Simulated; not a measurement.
# CH4O (triplet): one geometry, many settings at distance O1–H3 along a hydrogen transfer = 0.892 Å

What do other methods and options give for CH4O (triplet) at this geometry, and how long do they take?

Computed with an electronic-structure code, Gaussian basis. Level: the settings change from run to run.

9 further runs of the same task are left out: 7 that didn't finish, 2 set aside as unsound or not needed.

### 1 What is computed

The geometry derives from fragments relaxed apart (PBE0/def2-TZVP) and kept rigid, so it is no stationary point. A hydrogen atom is moved between rigid fragments.

6 atoms, charge 0, spin multiplicity 3.

Atoms are counted from 1 here; the program's logs count them from 0.

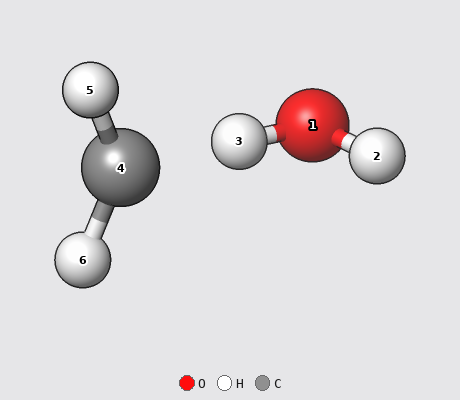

The structure; oxygen red, hydrogen white, carbon grey; atoms are numbered from 1 in the order of the file.

Coordinates:

```xyz
6
charge 0, multiplicity 3
O    -1.0702   -0.0291    0.0000
H    -1.3195    0.8974    0.0000
H    -0.1782   -0.0291    0.0000
C     1.2688   -0.0291    0.0000
H     1.6833   -0.0291    0.9962
H     1.6833   -0.0291   -0.9962
```

### 2 BCCD(T) on UHF/cc-pVDZ

in.yaml reads:

```yaml
crystal:
  periodic: [false, false, false]
  atoms:
    - {symbol: O, position_ang: [-1.070209, -0.029147, 0.000000]}
    - {symbol: H, position_ang: [-1.319518, 0.897428, 0.000000]}
    - {symbol: H, position_ang: [-0.178209, -0.029147, 0.000000]}
    - {symbol: C, position_ang: [1.268791, -0.029147, 0.000000]}
    - {symbol: H, position_ang: [1.683259, -0.029147, 0.996161]}
    - {symbol: H, position_ang: [1.683259, -0.029147, -0.996161]}
basis:
  gaussian: {orbitals: cc-pVDZ}
magnetization: {spin_polarized: true, initial_magnetization: 2}
correlation: {method: bccd_t, electrons: outside_noble_gas}
```

The run is started by

```sh
> dft run in.yaml --threads 1 --pin off --events-out ev --progress --plain --max-ram 2393MiB
```

Standard output:

```text
Functional definition: HF
  name "HF"
  cite "Fock, Z. Phys. 61, 126 (1930) doi:10.1007/BF01340294"
  parent pbe
  exchange = exact_x
  correlation = 0
431 factors; integrals over basis functions are off by at most 1.4e-3 eV
mean field evaluation 1: about -3124.5426 eV, gradient 2.3e1 eV
mean field evaluation 2: about -3124.5812 eV, gradient 2.3e1 eV
mean field evaluation 4: about -3126.9226 eV, gradient 2.7e0 eV
mean field evaluation 8: about -3127.0143 eV, gradient 3.7e-1 eV
mean field evaluation 16: about -3127.0169 eV, gradient 1.9e-6 eV
mean field -3127.01689218 eV, -114.9157512194 hartree, gradient 1.9e-6 eV, S^2 2.019815; 0 other end points of the search recorded, 0 dependent functions left out
2 core orbitals not correlated: weight in the atoms' cores, before any rotation towards them, 1.000 or more for the frozen orbitals, at most 0.000 for the correlated occupied ones
reference -3127.01689218 eV, -114.9157512194 hartree; 8, 6 occupied and 38, 40 virtual orbitals, 431 factors
second order -8.23270272 eV of doubles, -0.00000000 eV of singles
cycle   1  -8.76175898 eV  change   -5.3e-1 eV  update   5.5e-2
cycle   2  -8.97639932 eV  change   -2.1e-1 eV  update   1.9e-2
cycle   3  -9.01616908 eV  change   -4.0e-2 eV  update   1.0e-2
cycle   4  -9.01387641 eV  change    2.3e-3 eV  update   4.2e-3
cycle   5  -9.01305176 eV  change    8.2e-4 eV  update   1.8e-3
cycle   6  -9.01298923 eV  change    6.3e-5 eV  update   6.8e-4
cycle   7  -9.01293881 eV  change    5.0e-5 eV  update   2.4e-4
cycle   8  -9.01293308 eV  change    5.7e-6 eV  update   1.0e-4
cycle   9  -9.01292263 eV  change    1.0e-5 eV  update   2.9e-5
cycle  10  -9.01291335 eV  change    9.3e-6 eV  update   1.2e-5
perturbative correction -0.16738148 eV, -0.0061511559 hartree
Total energy: -3136.19718700 eV, -115.2531208316 hartree
```

Wall time 1.5 s (1 thread of Intel Xeon Platinum 8488C, shared host).

From the report: ⟨S²⟩ of the determinant 2.020 (pure triplet: 2.00); correlation -9.1803 eV; largest double amplitude 0.04.

### 3 CCSD on ROHF/cc-pVDZ

in.yaml, as its differences from that of step 2:

```diff
@@ -11,3 +11,4 @@
   gaussian: {orbitals: cc-pVDZ}
-magnetization: {spin_polarized: true, initial_magnetization: 2}
-correlation: {method: bccd_t, electrons: outside_noble_gas}
+magnetization: {spin_polarized: false, initial_magnetization: 2}
+correlation: {method: ccsd, electrons: all, diis_vectors: 2}
+output: {forces: true}
```

The command is unchanged.

Standard output, shortened:

```text
Functional definition: HF
  name "HF"
  cite "Fock, Z. Phys. 61, 126 (1930) doi:10.1007/BF01340294"
  parent pbe
[...]
431 factors; integrals over basis functions are off by at most 1.4e-3 eV
[...]
mean field -3126.82521197 eV, -114.9087071015 hartree, gradient 1.8e-6 eV, S^2 2.000000; 0 other end points of the search recorded, 0 dependent functions left out
[...]
reference -3126.82521197 eV, -114.9087071015 hartree; 10, 8 occupied and 38, 40 virtual orbitals, 431 factors
second order -8.44010953 eV of doubles, -0.10283522 eV of singles
cycle   1  -9.05493735 eV  change   -5.1e-1 eV  update   5.8e-2
[...]
cycle  14  -9.32720256 eV  change    5.2e-7 eV  update   3.1e-6
[...]
Total energy: -3136.15241453 eV, -115.2514754734 hartree
Atom 0 at    -1.070209    -0.029147     0.000000 Å, force    -7.272147    -0.286102    -0.000000 eV/Å
Atom 1 at    -1.319518     0.897428     0.000000 Å, force     0.064483     0.264873     0.000000 eV/Å
Atom 2 at    -0.178209    -0.029147     0.000000 Å, force     4.618503    -0.063885    -0.000000 eV/Å
Atom 3 at     1.268791    -0.029147     0.000000 Å, force     1.837702     0.124462     0.000000 eV/Å
Atom 4 at     1.683259    -0.029147     0.996161 Å, force     0.375729    -0.019674     0.419870 eV/Å
Atom 5 at     1.683259    -0.029147    -0.996161 Å, force     0.375729    -0.019674    -0.419870 eV/Å
Dipole moment:     0.338713     0.312533     0.000000 e Å
```

Run time: 4.2 s. Hardware: 1 thread of Intel Xeon Platinum 8488C, shared host.

From the report: correlation -9.3272 eV; T1 0.016; largest double amplitude 0.04.

### 4 MP2 on UHF/cc-pVDZ

in.yaml, as its differences from that of step 3:

```diff
@@ -11,4 +11,3 @@
   gaussian: {orbitals: cc-pVDZ}
-magnetization: {spin_polarized: false, initial_magnetization: 2}
-correlation: {method: ccsd, electrons: all, diis_vectors: 2}
-output: {forces: true}
+magnetization: {spin_polarized: true, initial_magnetization: 2}
+correlation: {method: mp2, electrons: valence}
```

The command is unchanged.

Standard output:

```text
Functional definition: HF
  name "HF"
  cite "Fock, Z. Phys. 61, 126 (1930) doi:10.1007/BF01340294"
  parent pbe
  exchange = exact_x
  correlation = 0
431 factors; integrals over basis functions are off by at most 1.4e-3 eV
mean field evaluation 1: about -3124.5426 eV, gradient 2.3e1 eV
mean field evaluation 2: about -3124.5812 eV, gradient 2.3e1 eV
mean field evaluation 4: about -3126.9226 eV, gradient 2.7e0 eV
mean field evaluation 8: about -3127.0143 eV, gradient 3.7e-1 eV
mean field evaluation 16: about -3127.0169 eV, gradient 1.9e-6 eV
mean field -3127.01689218 eV, -114.9157512194 hartree, gradient 1.9e-6 eV, S^2 2.019815; 0 other end points of the search recorded, 0 dependent functions left out
2 core orbitals not correlated: weight in the atoms' cores, before any rotation towards them, 1.000 or more for the frozen orbitals, at most 0.000 for the correlated occupied ones
reference -3127.01689218 eV, -114.9157512194 hartree; 8, 6 occupied and 38, 40 virtual orbitals, 431 factors
second order -8.23270272 eV of doubles, -0.00000000 eV of singles
Total energy: -3135.24959489 eV, -115.2182974639 hartree
```

Run time: 0.24 s. Hardware: 1 thread of Intel Xeon Platinum 8488C, shared host.

From the report: ⟨S²⟩ of the determinant 2.020 (pure triplet: 2.00).

### 5 CCSDT/6-31G*

in.yaml, as its differences from that of step 4:

```diff
@@ -10,4 +10,6 @@
 basis:
-  gaussian: {orbitals: cc-pVDZ}
-magnetization: {spin_polarized: true, initial_magnetization: 2}
-correlation: {method: mp2, electrons: valence}
+  gaussian: {orbitals: "6-31G*"}
+magnetization: {spin_polarized: false, initial_magnetization: 2}
+hamiltonian: {xc: {name: r2SCAN}}
+correlation: {method: ccsdt, electrons: outside_noble_gas}
+scf: {omitted_lower_state_checks: [cluster_reference]}
```

Same command.

Standard output, shortened:

```text
Functional definition: r2SCAN
  name "r2SCAN"
  cite "Furness, Kaplan, Ning, Perdew & Sun, J. Phys. Chem. Lett. 11, 8208 (2020) doi:10.1021/acs.jpclett.0c02405"
  cite "Furness, Kaplan, Ning, Perdew & Sun, J. Phys. Chem. Lett. 11, 9248 (2020) doi:10.1021/acs.jpclett.0c03077"
  parent r2scan
[...]
681 factors; integrals over basis functions are off by at most 1.9e-7 eV
[...]
mean field -3142.03791738 eV, -115.4677637140 hartree, gradient 4.1e-6 eV, S^2 2.000000; 1 other end points of the search recorded, 0 dependent functions left out
2 core orbitals not correlated: weight in the atoms' cores, before any rotation towards them, 1.000 or more for the frozen orbitals, at most 0.000 for the correlated occupied ones
reference -3125.94023421 eV, -114.8761847689 hartree; 8, 6 occupied and 28, 30 virtual orbitals, 681 factors
second order -7.76183968 eV of doubles, -0.29318225 eV of singles
cycle   1  -8.33484438 eV  change   -2.8e-1 eV  update   6.3e-2
[...]
cycle  15  -8.73159990 eV  change   -1.3e-6 eV  update   6.1e-7
Total energy: -3134.67183411 eV, -115.1970651467 hartree
Checks for a lower state left out: cluster_reference
```

Wall time 8.5 s (1 thread of Intel Xeon Platinum 8488C, shared host); peak memory 0.26 GiB.

From the report: correlation -8.7316 eV; T1 0.018; largest double amplitude 0.04. The orbitals are Kohn-Sham ones, so correlation energy and T1 don't compare with those on Hartree-Fock orbitals.

### 6 MP2 on UHF/6-31G*

in.yaml, as its differences from that of step 5:

```diff
@@ -11,5 +11,4 @@
   gaussian: {orbitals: "6-31G*"}
-magnetization: {spin_polarized: false, initial_magnetization: 2}
-hamiltonian: {xc: {name: r2SCAN}}
-correlation: {method: ccsdt, electrons: outside_noble_gas}
-scf: {omitted_lower_state_checks: [cluster_reference]}
+magnetization: {spin_polarized: true, initial_magnetization: 2}
+correlation: {method: mp2, electrons: outside_noble_gas}
+scf: {lower_state_search: off}
```

Launched as before.

Standard output, shortened:

```text
Functional definition: HF
  name "HF"
  cite "Fock, Z. Phys. 61, 126 (1930) doi:10.1007/BF01340294"
  parent pbe
[...]
395 factors; integrals over basis functions are off by at most 7.5e-4 eV
[...]
mean field -3126.41452842 eV, -114.8936147597 hartree, gradient 3.0e-6 eV, S^2 2.020283; 0 other end points of the search recorded, 0 dependent functions left out
2 core orbitals not correlated: weight in the atoms' cores, before any rotation towards them, 1.000 or more for the frozen orbitals, at most 0.000 for the correlated occupied ones
reference -3126.41452842 eV, -114.8936147597 hartree; 8, 6 occupied and 28, 30 virtual orbitals, 395 factors
second order -7.45212309 eV of doubles, -0.00000000 eV of singles
Total energy: -3133.86665151 eV, -115.1674752319 hartree
Checks for a lower state left out: stability, starts, cluster_reference, orbital_swaps, neighbouring_geometries, increment
```

It took 0.15 s on 1 thread of Intel Xeon Platinum 8488C, shared host.

From the report: ⟨S²⟩ of the determinant 2.020 (pure triplet: 2.00).

### 7 BCCD(T)/6-31G*

in.yaml, as its differences from that of step 6:

```diff
@@ -12,3 +12,3 @@
 magnetization: {spin_polarized: true, initial_magnetization: 2}
-correlation: {method: mp2, electrons: outside_noble_gas}
-scf: {lower_state_search: off}
+hamiltonian: {xc: {name: r2SCAN}}
+correlation: {method: bccd_t, electrons: valence}
```

Launched as before.

Standard output, shortened:

```text
Functional definition: r2SCAN
  name "r2SCAN"
  cite "Furness, Kaplan, Ning, Perdew & Sun, J. Phys. Chem. Lett. 11, 8208 (2020) doi:10.1021/acs.jpclett.0c02405"
  cite "Furness, Kaplan, Ning, Perdew & Sun, J. Phys. Chem. Lett. 11, 9248 (2020) doi:10.1021/acs.jpclett.0c03077"
  parent r2scan
[...]
395 factors; integrals over basis functions are off by at most 7.5e-4 eV
[...]
mean field -3142.15608486 eV, -115.4721062886 hartree, gradient 7.3e-6 eV, S^2 2.011143; 1 other end points of the search recorded, 0 dependent functions left out
2 core orbitals not correlated: weight in the atoms' cores, before any rotation towards them, 1.000 or more for the frozen orbitals, at most 0.000 for the correlated occupied ones
reference -3126.13929583 eV, -114.8835001486 hartree; 8, 6 occupied and 28, 30 virtual orbitals, 395 factors
second order -7.68601318 eV of doubles, -0.17464105 eV of singles
cycle   1  -8.15913963 eV  change   -3.0e-1 eV  update   5.5e-2
[...]
cycle  10  -8.40170838 eV  change    7.4e-6 eV  update   8.8e-6
perturbative correction -0.11925829 eV, -0.0043826614 hartree
Total energy: -3134.66026250 eV, -115.1966398980 hartree
```

Wall time 2.2 s (1 thread of Intel Xeon Platinum 8488C, shared host).

From the report: ⟨S²⟩ of the determinant 2.011 (pure triplet: 2.00); correlation -8.5210 eV; largest double amplitude 0.04.

### 8 CCSD(T)/def2-SVP

in.yaml, as its differences from that of step 7:

```diff
@@ -10,5 +10,5 @@
 basis:
-  gaussian: {orbitals: "6-31G*"}
-magnetization: {spin_polarized: true, initial_magnetization: 2}
-hamiltonian: {xc: {name: r2SCAN}}
-correlation: {method: bccd_t, electrons: valence}
+  gaussian: {orbitals: def2-SVP}
+magnetization: {spin_polarized: false, initial_magnetization: 2}
+hamiltonian: {xc: {name: PBE0}}
+correlation: {method: ccsd_t, electrons: outside_noble_gas}
```

The command is unchanged.

Standard output, shortened:

```text
Functional definition: PBE0
  name "PBE0"
  cite "Adamo & Barone, J. Chem. Phys. 110, 6158 (1999) doi:10.1063/1.478522"
  cite "Perdew, Burke & Ernzerhof, Phys. Rev. Lett. 77, 3865 (1996) doi:10.1103/PhysRevLett.77.3865"
  parent pbe
[...]
484 factors; integrals over basis functions are off by at most 1.6e-3 eV
[...]
mean field -3138.10102374 eV, -115.3230855412 hartree, gradient 9.4e-6 eV, S^2 2.000000; 0 other end points of the search recorded, 0 dependent functions left out
2 core orbitals not correlated: weight in the atoms' cores, before any rotation towards them, 1.000 or more for the frozen orbitals, at most 0.000 for the correlated occupied ones
reference -3123.89274984 eV, -114.8009411060 hartree; 8, 6 occupied and 38, 40 virtual orbitals, 484 factors
second order -8.52828157 eV of doubles, -0.27904606 eV of singles
cycle   1  -9.12461366 eV  change   -3.2e-1 eV  update   5.6e-2
[...]
cycle   9  -9.37669511 eV  change   -5.4e-6 eV  update   1.5e-5
perturbative correction -0.17164599 eV, -0.0063078739 hartree
Total energy: -3133.44109094 eV, -115.1518361695 hartree
```

Run time: 1.9 s. Hardware: 1 thread of Intel Xeon Platinum 8488C, shared host.

From the report: correlation -9.5483 eV; T1 0.017; largest double amplitude 0.04. The orbitals are Kohn-Sham ones, so correlation energy and T1 don't compare with those on Hartree-Fock orbitals.

### 9 CCSDT(Q) on UHF/6-31G

in.yaml, as its differences from that of step 8:

```diff
@@ -10,5 +10,5 @@
 basis:
-  gaussian: {orbitals: def2-SVP}
-magnetization: {spin_polarized: false, initial_magnetization: 2}
-hamiltonian: {xc: {name: PBE0}}
-correlation: {method: ccsd_t, electrons: outside_noble_gas}
+  gaussian: {orbitals: 6-31G}
+magnetization: {spin_polarized: true, initial_magnetization: 2}
+hamiltonian: {pseudopotentials: {relativity: scalar}}
+correlation: {method: ccsdt_q, electrons: all}
```

Same command.

Standard output, shortened:

```text
Functional definition: HF
  name "HF"
  cite "Fock, Z. Phys. 61, 126 (1930) doi:10.1007/BF01340294"
  parent pbe
[...]
548 factors; integrals over basis functions are off by at most 1.2e-7 eV
[...]
mean field -3127.15843898 eV, -114.9209529685 hartree, gradient 2.8e-6 eV, S^2 2.021774; 0 other end points of the search recorded, 0 dependent functions left out
reference -3127.15843898 eV, -114.9209529685 hartree; 10, 8 occupied and 16, 18 virtual orbitals, 548 factors
second order -5.03282347 eV of doubles, -0.00000000 eV of singles
cycle   1  -5.35718432 eV  change   -3.2e-1 eV  update   5.6e-2
[...]
cycle  15  -5.67827562 eV  change   -1.2e-6 eV  update   8.6e-7
perturbative correction -0.01335396 eV, -0.0004907491 hartree
Total energy: -3132.85006857 eV, -115.1301164979 hartree
Relativity: scalar
```

It took 9.5 s on 1 thread of Intel Xeon Platinum 8488C, shared host; peak memory 0.33 GiB.

From the report: ⟨S²⟩ of the determinant 2.022 (pure triplet: 2.00); correlation -5.6916 eV; T1 0.009; largest double amplitude 0.04.

### 10 The runs in one table

Where basis and cores are those of an earlier UCCSDT(Q)/cc-pVDZ run (-3136.2286 eV), and the state is the same kind, the miss against it is given.

```csv
level,correlated,functions,energy (eV),from UCCSDT(Q) (meV),time
BCCD(T) on UHF/cc-pVDZ,outside noble gas,48,-3136.1972,31.4,1.5 s
CCSD on ROHF/cc-pVDZ,all,48,-3136.1524,,4.2 s
MP2 on UHF/cc-pVDZ,valence,48,-3135.2496,979.0,0.24 s
CCSDT/6-31G* (on r2SCAN orbitals),outside noble gas,38,-3134.6718,,8.5 s
MP2 on UHF/6-31G*,outside noble gas,38,-3133.8667,,0.15 s
BCCD(T)/6-31G* (on r2SCAN orbitals),valence,38,-3134.6603,,2.2 s
CCSD(T)/def2-SVP (on PBE0 orbitals),outside noble gas,48,-3133.4411,,1.9 s
CCSDT(Q) on UHF/6-31G (relativity set),all,26,-3132.8501,,9.5 s
```

### 11 Results

| quantity | value |
| --- | --- |
| runs | 8 |
| quickest | MP2 on UHF/6-31G*, 0.15 s |
| slowest | CCSDT(Q) on UHF/6-31G (relativity set), 9.5 s |

**Reading.** Total energies in different bases, with other cores or another treatment of relativity can't be set against each other. CCSDT(Q) on UHF/6-31G (relativity set) took 64 times as long as MP2 on UHF/6-31G*; the jobs differ in more than the method. Among the correlated runs with a miss given, it spans +31 to +979 meV.
